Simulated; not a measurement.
Run report: Cr$_{3}$Ge$_{8}$Mo, band-structure calculation

System: Cr$_{3}$Ge$_{8}$Mo (P4/mmm, 12 atoms in the cell).
Method: DFT PBE, scalar-relativistic, plane waves, PAW, no spin polarisation.

The structure was made by a generator, so it may or may not be a known phase. Figures and captions count atoms from 1; the log counts them from 0 in places.

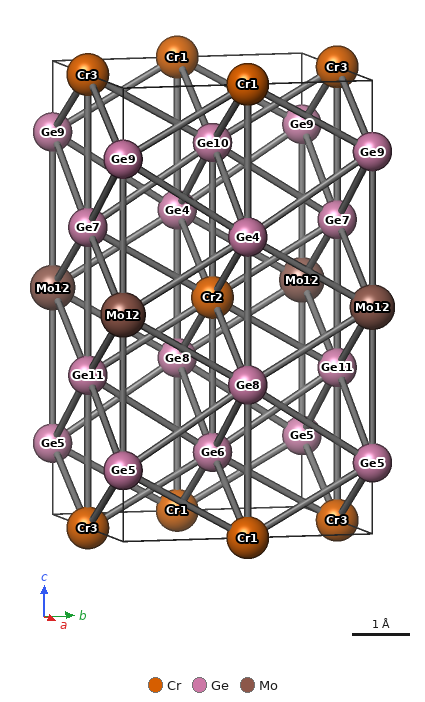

The structure as given in the input (ball-and-stick view of the cell of the calculation, seen slightly off an axis; atoms are numbered from 1 in the order of the input). Near neighbours in the crystal (not all of them lie inside the picture): Cr has 10 Ge at 2.64 to 2.77 Å; Ge has 3 Cr at 2.66 to 2.74 Å, 5 Ge at 2.65 to 2.73 Å and 2 Mo at 2.66 Å; Ge has 4 Cr at 2.64 Å, 5 Ge at 2.55 to 2.73 Å and 1 Mo at 2.79 Å; Ge has 5 Cr at 2.64 to 2.77 Å and 5 Ge at 2.58 to 2.72 Å; Mo has 10 Ge at 2.66 to 2.79 Å.

Key numbers:

| quantity | value |
| --- | --- |
| outcome | converged |
| space group (tolerance 0.01 Å) | P4/mmm (123) |
| electrons treated | 168 |
| free energy | −49448.8514 eV |
| Fermi energy | 15.952 eV |
| gap on the k-point mesh | none (metallic) |
| pressure | 0.03 GPa |
| largest force (length of the vector) | 0.002 eV/Å |
| hardware | 4 threads of Intel Xeon @ 2.50GHz (Skylake/Cascade Lake), 128 GiB of memory available, shared host |
| wall time | 60 s (CPU time 3.9 min) |
| peak memory | 1.8 GiB |

The run has no spin polarisation, so a magnetic state may lie lower.

Input file:
```yaml
crystal:
  lattice:
    - [4.6143995004, 0.0, 0.0]
    - [0.0, 4.6143995004, 0.0]
    - [0.0, 0.0, 8.1235860947]
  atoms:
    - { symbol: Cr, position: [0.0, 0.5, 0.0] }
    - { symbol: Cr, position: [0.5, 0.5, 0.5] }
    - { symbol: Cr, position: [0.5, 0.0, 0.0] }
    - { symbol: Ge, position: [0.0, 0.5, 0.6631163806] }
    - { symbol: Ge, position: [0.0, 0.0, 0.1568252047] }
    - { symbol: Ge, position: [0.5, 0.5, 0.1585320184] }
    - { symbol: Ge, position: [0.5, 0.0, 0.6631163806] }
    - { symbol: Ge, position: [0.0, 0.5, 0.3368836194] }
    - { symbol: Ge, position: [0.0, 0.0, 0.8431747953] }
    - { symbol: Ge, position: [0.5, 0.5, 0.8414679816] }
    - { symbol: Ge, position: [0.5, 0.0, 0.3368836194] }
    - { symbol: Mo, position: [0.0, 0.0, 0.5] }
basis:
  ecutwfc: 420
kpoints:
  mp_grid: { grid: [8, 8, 6] }
  band_path:
    path:
      - [[0.0, 0.0, 0.0], [0.0, 0.5, 0.0], [0.5, 0.5, 0.0], [0.0, 0.0, 0.0], [0.0, 0.0, 0.5], [0.0, 0.5, 0.5], [0.5, 0.5, 0.5], [0.0, 0.0, 0.5]]
      - [[0.0, 0.5, 0.0], [0.0, 0.5, 0.5]]
      - [[0.5, 0.5, 0.0], [0.5, 0.5, 0.5]]
    npoints: 10
hamiltonian:
  xc: pbe
scf:
  occupations: { method: gaussian, width: 0.1 }
  n_extra_bands: 30
output:
  forces: true
  stress: true
  eigenvalues: true
  populations: true
  dos: { projected: true, de: 0.02, nscf_kmesh: { grid: [10, 10, 8] } }
  bader: false
  write_density: true
  write_potential: true
  elf: true
  volumetric_format: npy
```

Launched with:
```bash
dft run input.yaml --threads 4 --pin off --max-ram 8192MiB --backend cpu --events-out ev --progress --plain --runs-dir out
```

Output:
```
scf.n_extra_bands = 30 over 84 filled bands (N_el = 168.0): the run solves 114 bands
Engine: dft, x86_64-unknown-linux-gnu
Pseudopotentials: kind: paw
Pseudopotential: Cr, paw, valence charge 14, recommended cutoff 420 eV (normal), Cr.paw
Pseudopotential: Ge, paw, valence charge 14, recommended cutoff 420 eV (normal), Ge.paw
Pseudopotential: Mo, paw, valence charge 14, recommended cutoff 420 eV (normal), Mo.paw
Functional definition: PBE
  parameter kappa = 0.804
  parameter beta = 0.06672455060314922
  exchange = pbe_x(kappa = kappa, mu = beta*pi^2/3)
  correlation = pbe_c(beta = beta)
Crystal: 12 atoms, lattice volume = 172.973 Å³
Basis set: ecut = 420 eV, 3379 PW (Γ), exchange–correlation on 64×64×120 points (8 copies of the dense FFT grid, shifted against one another)
Bands: 114, of which v1, the nominal top of the filled ones, is band 84 counted from 1 (83 counted from 0)
Symmetry: 16 space group operations
Space group: P4/mmm (ITA 123), of the structure as read, at distance tolerance 5.6e-5 Å
k-points: 60 of 384
Non-local potential: Cr, projectors of the file, l = 0: 3, l = 1: 2, l = 2: 3, l = 3: 1
Non-local potential: Ge, projectors of the file, l = 0: 2, l = 1: 2, l = 2: 3, l = 3: 1
Non-local potential: Mo, projectors of the file, l = 0: 3, l = 1: 2, l = 2: 2, l = 3: 1
PAW form: soft (Blöchl's): semilocal exchange-correlation on the pseudo side does not see the compensation charge
PAW one-centre angular grid: Cr, 590 points (default); XC on 64 Gauss nodes
PAW one-centre angular grid: Ge, 590 points (default); XC on 64 Gauss nodes
PAW one-centre angular grid: Mo, 590 points (default); XC on 64 Gauss nodes
Initial density: superposition of atomic densities (neutral atoms: chi_scale 0, normalization atom), corrected by the library's trained network
Initial wavefunctions: pseudopotential atomic-orbital guess
Functional: x = pbe(κ = 0.804, μ = 0.2195149727645171), c = pbe(β = 0.06672455060314922)
SCF iter   1: F=—  HF=-49448.855929 eV  |F-HF|=—  |Δ(HF+E_count)|=         —  Δρ=7.07e-3  dr2=1.35e-1  ethr=1.77e-3  ⟨swp⟩=5.0  Hψ=23094  notcnv=0  defer=334
preconditioner: auto → Kerker (q_TF=auto, 2.715 Å⁻¹)  [metal: Δε(μ)=0.017 eV  Ē_g=20.712 eV  σ=0.100 eV  W_gap=0.10  n_scr=54 (ndim 8)  ℏωp=32.9 eV  f_vac=0.000  D(μ)=2.03/eV (n_scr^D=6)]
SCF iter   2: F=—  HF=-49448.852926 eV  |F-HF|=—  |Δ(HF+E_count)|=   3.00e-3  Δρ=3.38e-3  dr2=3.48e-2  ethr=8.01e-5  ⟨swp⟩=1.0  Hψ=7920  notcnv=0  defer=410
SCF iter   3: F=—  HF=-49448.851176 eV  |F-HF|=—  |Δ(HF+E_count)|=   1.75e-3  Δρ=5.89e-4  dr2=1.37e-3  ethr=2.07e-5  ⟨swp⟩=1.9  Hψ=5767  notcnv=0  defer=410
SCF iter   4: F=—  HF=-49448.851012 eV  |F-HF|=—  |Δ(HF+E_count)|=   1.64e-4  Δρ=1.58e-4  dr2=5.05e-5  ethr=8.18e-7  ⟨swp⟩=2.0  Hψ=7054  notcnv=0  defer=410
SCF iter   5: F=—  HF=-49448.851371 eV  |F-HF|=—  |Δ(HF+E_count)|=   3.59e-4  Δρ=7.44e-5  dr2=1.21e-5  ethr=3.00e-8  ⟨swp⟩=2.1  Hψ=9530  notcnv=0  defer=410
SCF iter   6: F=—  HF=-49448.851365 eV  |F-HF|=—  |Δ(HF+E_count)|=   6.47e-6  Δρ=2.04e-5  dr2=1.49e-6  ethr=7.19e-9  ⟨swp⟩=2.0  Hψ=9614  notcnv=0  defer=410
SCF iter   7: F=—  HF=-49448.851365 eV  |F-HF|=—  |Δ(HF+E_count)|=   4.46e-8  Δρ=7.26e-6  dr2=1.59e-7  ethr=8.85e-10  ⟨swp⟩=2.0  Hψ=10457  notcnv=0  defer=410
SCF iter   8: F=-49448.851365 eV  HF=-49448.851365 eV  |F-HF|=5.04e-8  |Δ(HF+E_count)|=   2.71e-8  Δρ=3.21e-6  dr2=5.49e-8  ethr=5.95e-11  ⟨swp⟩=11.0  Hψ=40532  notcnv=0
SCF 1 converged in 8 iterations: F = -49448.851365 eV  dr2 = 5.49e-8
  greatest PAW one-centre occupation: 1.000 electrons in one spin orbital (limit 2), on the Cr atom at site 2 (counted from 0), in its partial waves of l = 0
```

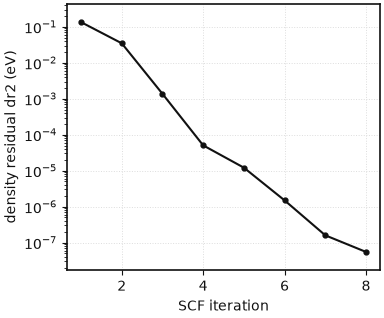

Convergence of the self-consistent field: density residual dr2 against the SCF iteration. The residual falls at every step.

```
NSCF: frozen V_eff on 93 k-points
NSCF: frozen V_eff on 105 k-points
SCF converged after 8 iterations
Free energy (F): -49448.851365 eV
Harris-Foulkes:  -49448.851365 eV  (|F-HF|=5.04e-8)
Internal energy: -49448.840808 eV  (E = F + TS)
E sigma→0 (E₀):  -49448.846087 eV
Entropy (-TS):   -0.010556 eV (-0.880 meV/atom)
Fermi energy:    15.951855 eV
--- Per-component energies (eV) ---
  E_band       = -1073.402149
  E_kinetic    = 2378.120905
  E_local      = -20161.364276  (includes V_loc(G=0)·N_el)
  E_nonlocal   = 3731.669239
  E_hartree    = 8820.334683
  E_xc         = -1215.401602
  E_vxc        = -1292.154647  (∫ρ·V_xc dr)
  E_paw        = -22949.054486  (= ΣΔE_a)
  E_vpaw       = -3370.347053  (= ΣTr[D̂ρ^β])
  E_aug_tail   = 0.003850  (compensation charges beyond the density's cutoff)
  E_ewald      = -20053.149122
  E_smearing   = -0.010556  (= −TS)
  E_closure    = -0.000000  (closes the sum)
  Σ components = -49448.851365   (vs F -49448.851365, Δ=0.00e0)
--- Forces (eV/Å), atoms counted from 1 ---
  atom   1  Cr     0.00000000    -0.00000000     0.00000000
  atom   2  Cr     0.00000000     0.00000000     0.00000000
  atom   3  Cr    -0.00000000     0.00000000     0.00000000
  atom   4  Ge     0.00000000     0.00000000    -0.00026776
  atom   5  Ge     0.00000000     0.00000000     0.00155856
  atom   6  Ge     0.00000000     0.00000000    -0.00017431
  atom   7  Ge     0.00000000     0.00000000    -0.00026776
  atom   8  Ge     0.00000000     0.00000000     0.00026776
  atom   9  Ge     0.00000000     0.00000000    -0.00155856
  atom  10  Ge     0.00000000     0.00000000     0.00017431
  atom  11  Ge     0.00000000     0.00000000     0.00026776
  atom  12  Mo    -0.00000000     0.00000000     0.00000000
  max |Σ_I F_I| component: 1.95e-18 eV/Å
--- Stress (GPa, compression-positive) ---
        0.040623       0.000000       0.000000
        0.000000       0.040623       0.000000
        0.000000       0.000000      -0.001339
  P = ⅓ Tr σ = 0.0266 GPa (0.266 kbar)
--- Band table (eV; the first three rows and the last of 60) ---
  k-point 0: bands = ["-55.5630", "-55.5576", "-55.5470", "-44.8323", "-26.9976", "-26.9976", "-26.9596", "-26.9596", "-26.9429", "-26.9429", "-26.8934", "-26.8756", "-26.8672", "-19.0042", "-19.0042", "-18.9768", "-8.8321", "-8.7867", "-8.7867", "-8.7846", "-8.7622", "-8.7551", "-8.7538", "-8.7538", "-8.7508", "-8.7370", "-8.7365", "-8.7275", "-8.7275", "-8.7209", "-8.7124", "-8.6987", "-8.6976", "-8.6976", "-8.6883", "-8.6858", "-8.6680", "-8.6594", "-8.6514", "-8.6514", "-8.6511", "-8.6511", "-8.6508", "-8.6435", "-8.6355", "-8.6196", "-8.6150", "-8.6077", "-8.6032", "-8.6032", "-8.6026", "-8.6007", "-8.5958", "-8.5958", "-8.5832", "-8.5792", "2.2393", "3.8802", "5.4834", "6.7974", "6.9420", "9.8530", "10.0088", "10.4261", "10.4261", "10.4548", "10.4548", "10.4673", "11.3467", "12.4235", "12.4754", "13.7456", "13.7939", "13.7939", "14.2598", "14.2893", "14.2893", "14.3738", "14.3738", "14.8679", "15.5841", "15.5841", "15.6952", "15.6952", "16.0133", "16.2094", "16.7698", "17.0965", "17.2251", "17.2364", "18.0459", "18.0459", "18.2618", "18.6438", "18.7519", "18.8902", "19.2839", "19.4673", "19.5285", "19.6137", "19.6137", "19.8172", "19.8172", "20.8506", "21.5394", "21.7096", "21.7096", "22.4223", "22.5464", "22.6691", "22.8967", "22.8967", "24.2545", "24.8985"]
  k-point 1: bands = ["-55.5630", "-55.5576", "-55.5470", "-44.8323", "-26.9976", "-26.9976", "-26.9596", "-26.9596", "-26.9429", "-26.9429", "-26.8934", "-26.8756", "-26.8672", "-19.0042", "-19.0042", "-18.9768", "-8.8290", "-8.7847", "-8.7847", "-8.7832", "-8.7616", "-8.7537", "-8.7519", "-8.7519", "-8.7515", "-8.7384", "-8.7352", "-8.7322", "-8.7322", "-8.7318", "-8.7152", "-8.7035", "-8.7035", "-8.6969", "-8.6937", "-8.6810", "-8.6588", "-8.6571", "-8.6514", "-8.6463", "-8.6463", "-8.6446", "-8.6446", "-8.6429", "-8.6359", "-8.6196", "-8.6150", "-8.6072", "-8.6054", "-8.6054", "-8.6029", "-8.6011", "-8.5983", "-8.5983", "-8.5834", "-8.5827", "2.3024", "3.6362", "5.8332", "6.8071", "6.9575", "9.6011", "9.7688", "9.9387", "10.3573", "10.3573", "10.5287", "10.5287", "12.1640", "12.6235", "12.7649", "13.7495", "13.7895", "13.7895", "14.2543", "14.3130", "14.3130", "14.3710", "14.3710", "14.8836", "15.2115", "15.2115", "16.0134", "16.1433", "16.1433", "16.2088", "16.7698", "16.8079", "16.9725", "17.2363", "17.8143", "18.1763", "18.1763", "18.4283", "18.6831", "18.7378", "18.8843", "18.8843", "19.1215", "19.6129", "19.7347", "20.5850", "20.5850", "20.9900", "21.0913", "21.0913", "21.6001", "22.6005", "22.8758", "23.0918", "23.6199", "23.6199", "24.5821", "24.6590"]
  k-point 2: bands = ["-55.5630", "-55.5576", "-55.5470", "-44.8323", "-26.9976", "-26.9976", "-26.9596", "-26.9596", "-26.9429", "-26.9429", "-26.8934", "-26.8756", "-26.8672", "-19.0042", "-19.0042", "-18.9769", "-8.8218", "-8.7798", "-8.7798", "-8.7798", "-8.7600", "-8.7533", "-8.7502", "-8.7500", "-8.7477", "-8.7477", "-8.7414", "-8.7414", "-8.7414", "-8.7327", "-8.7206", "-8.7145", "-8.7145", "-8.6996", "-8.6943", "-8.6769", "-8.6573", "-8.6530", "-8.6416", "-8.6374", "-8.6370", "-8.6350", "-8.6350", "-8.6312", "-8.6312", "-8.6196", "-8.6150", "-8.6117", "-8.6117", "-8.6058", "-8.6057", "-8.6057", "-8.6037", "-8.6023", "-8.5921", "-8.5839", "2.4893", "3.1986", "6.5839", "6.8269", "6.9933", "8.5434", "9.6192", "9.6997", "10.3007", "10.3007", "10.5956", "10.5956", "13.0607", "13.1285", "13.5100", "13.7577", "13.7799", "13.7799", "14.2430", "14.3312", "14.3312", "14.4276", "14.4276", "14.8367", "14.8745", "14.8745", "16.0135", "16.1736", "16.2368", "16.3836", "16.7118", "16.7118", "16.7698", "17.2327", "17.2360", "17.6134", "18.0392", "18.0392", "18.5330", "18.6109", "18.6453", "18.6453", "19.2250", "19.7390", "20.0115", "20.1435", "20.1435", "21.1625", "21.5767", "21.5767", "21.7570", "22.4271", "23.5531", "23.5531", "23.9978", "24.2712", "25.0275", "25.0275"]
  k-point 59: bands = ["-55.5603", "-55.5603", "-55.5470", "-44.8321", "-27.0060", "-26.9993", "-26.9594", "-26.9528", "-26.9437", "-26.9437", "-26.8930", "-26.8710", "-26.8710", "-19.0096", "-19.0096", "-18.9732", "-8.8119", "-8.7864", "-8.7864", "-8.7844", "-8.7751", "-8.7644", "-8.7600", "-8.7600", "-8.7590", "-8.7496", "-8.7496", "-8.7450", "-8.7418", "-8.7418", "-8.7406", "-8.7333", "-8.7034", "-8.6880", "-8.6777", "-8.6777", "-8.6704", "-8.6526", "-8.6454", "-8.6454", "-8.6374", "-8.6350", "-8.6350", "-8.6283", "-8.6213", "-8.6208", "-8.6155", "-8.6155", "-8.6074", "-8.6019", "-8.5927", "-8.5927", "-8.5865", "-8.5849", "-8.5849", "-8.5796", "5.5680", "5.6066", "5.8077", "5.8077", "6.4623", "6.4623", "6.6001", "6.6275", "11.2484", "11.3848", "11.3848", "11.3970", "11.4283", "11.4606", "11.4606", "11.8784", "13.7521", "14.1942", "14.3510", "14.3510", "14.4938", "14.4938", "14.5153", "14.5395", "15.8107", "15.8183", "15.8482", "15.8482", "16.8022", "16.8022", "17.0910", "17.1546", "17.7874", "18.0156", "18.0156", "18.1086", "19.7646", "19.9603", "20.0195", "20.0450", "20.0791", "20.0791", "20.1999", "20.1999", "20.9770", "21.1069", "21.1069", "22.2445", "22.7048", "22.7048", "22.7153", "22.8913", "22.8913", "22.8981", "22.9858", "23.7462", "24.3039", "24.4760"]
--- Löwdin populations: 12 sites ---
  site symbol       q [e]
     0     Cr     13.8191
     1     Cr     13.8012
     2     Cr     13.8191
     3     Ge     13.9987
     4     Ge     14.0070
     5     Ge     14.0269
     6     Ge     13.9987
     7     Ge     13.9987
     8     Ge     14.0070
     9     Ge     14.0269
    10     Ge     13.9987
    11     Mo     13.9883
  spilling = 0.003032 (of n_electrons = 168.000000)
```

File populations.tsv:
```
# site	symbol	l	j	q
# orbitals = lowdin
# n_electrons = 168.000000
# spilling = 0.003032
0	Cr	0_3S	-	1.986310
0	Cr	0_4S	-	0.377250
0	Cr	1_3P	-	5.988822
0	Cr	2_3D	-	5.466765
1	Cr	0_3S	-	1.986781
1	Cr	0_4S	-	0.377721
1	Cr	1_3P	-	5.989510
1	Cr	2_3D	-	5.447139
2	Cr	0_3S	-	1.986310
2	Cr	0_4S	-	0.377250
2	Cr	1_3P	-	5.988822
2	Cr	2_3D	-	5.466765
3	Ge	0_4S	-	1.363576
3	Ge	1_4P	-	2.638177
3	Ge	2_3D	-	9.996977
4	Ge	0_4S	-	1.369565
4	Ge	1_4P	-	2.640507
4	Ge	2_3D	-	9.996976
5	Ge	0_4S	-	1.374763
5	Ge	1_4P	-	2.655069
5	Ge	2_3D	-	9.997073
6	Ge	0_4S	-	1.363576
6	Ge	1_4P	-	2.638177
6	Ge	2_3D	-	9.996977
7	Ge	0_4S	-	1.363576
7	Ge	1_4P	-	2.638177
7	Ge	2_3D	-	9.996977
8	Ge	0_4S	-	1.369565
8	Ge	1_4P	-	2.640507
8	Ge	2_3D	-	9.996976
9	Ge	0_4S	-	1.374763
9	Ge	1_4P	-	2.655069
9	Ge	2_3D	-	9.997073
10	Ge	0_4S	-	1.363576
10	Ge	1_4P	-	2.638177
10	Ge	2_3D	-	9.996977
11	Mo	0_4S	-	1.940606
11	Mo	0_5S	-	0.428889
11	Mo	1_4P	-	5.981057
11	Mo	2_4D	-	5.637744
```

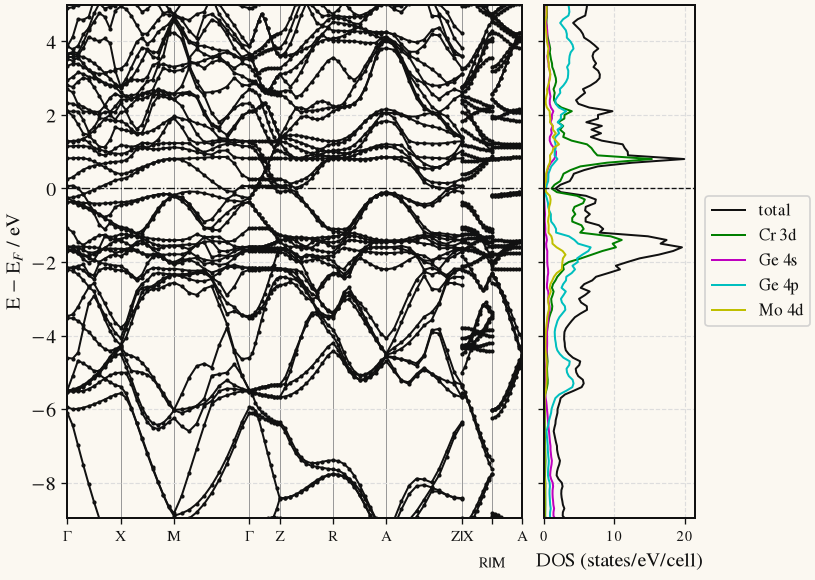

Band structure along Γ–X–M–Γ–Z–R–A–Z|X–R|M–A and density of states (projected on Löwdin-orthogonalised atomic shells), with energies from the Fermi level. Bands cross the Fermi level: a metal at this level of theory.

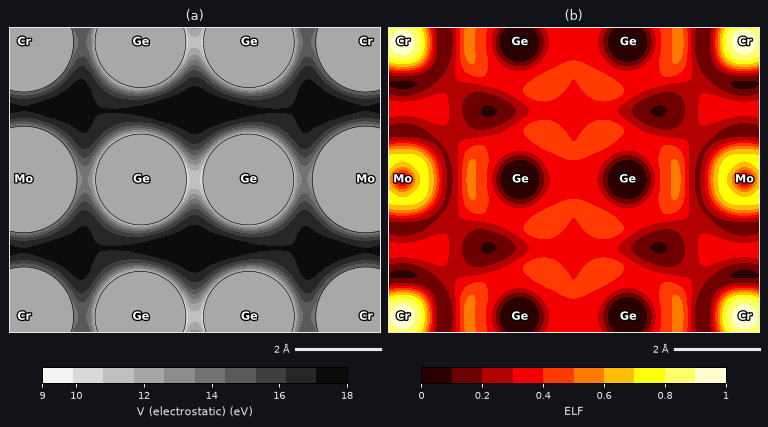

(a) electrostatic potential (local pseudopotential plus Hartree) felt by an electron; (b) electron localisation function on the (110) plane of the conventional cell. Grey discs, where drawn, cover atomic cores. Atoms in the plane: Cr, Ge and Mo. Ge–Ge (2.55 Å): the ELF is about 0.40 at the midpoint; no shared electron pair. Ge–Mo (2.79 Å): the ELF is about 0.35 at the midpoint; no localised pair between them. The strong features right at Cr and Mo lie inside the PAW spheres (semicore, d or f shells) and say nothing about bonding. Outside the cores the potential energy rises away from the atoms and is highest about 1.7 Å from the nearest atoms; outside the discs it spans about 8 eV, and its zero is arbitrary. In a PAW calculation such maps are meaningful between the atoms, not at the nuclei.
